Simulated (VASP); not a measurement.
# Which axis? Three views of GdNi

GdNi (space group Cmcm, No. 63), with a = 3.715 Å, b = 10.228 Å and c = 4.097 Å. The picture shows the structure after relaxing cell and atoms with PBEsol+U in VASP.

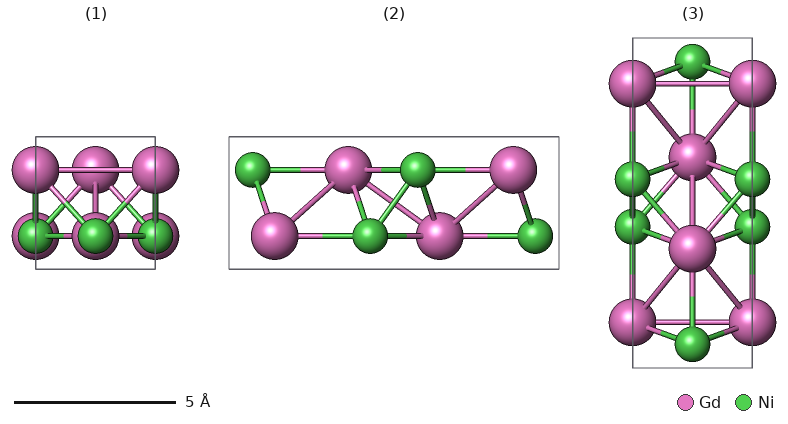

## Read from the plot

1. Panel (1) looks down which axis?
2. Panel (2) looks down which axis?
3. Panel (3) looks down which axis?

## Answers

1. Down b: its outline is spanned by a and c (3.72 by 4.10 Å), which the scale bar confirms.
2. Down a: its outline is spanned by b and c (10.23 by 4.10 Å), which the scale bar confirms.
3. Down c: its outline is spanned by a and b (3.72 by 10.23 Å), which the scale bar confirms.

Atoms that lie behind one another merge in such a view: the 12 balls drawn show at 8 places down a, 6 places down b and 12 places down c.

The relaxed cell's volume is 5.8 % smaller than the measured one.

Cost of the run (VASP, cell relaxation, PBEsol+U, spin-polarised, GdNi, 4 atoms, k-mesh 6×6×5, cutoff 450 eV): 2.3 min of wall time on 8 MPI ranks of Intel Xeon 6975P-C (Granite Rapids), shared host.
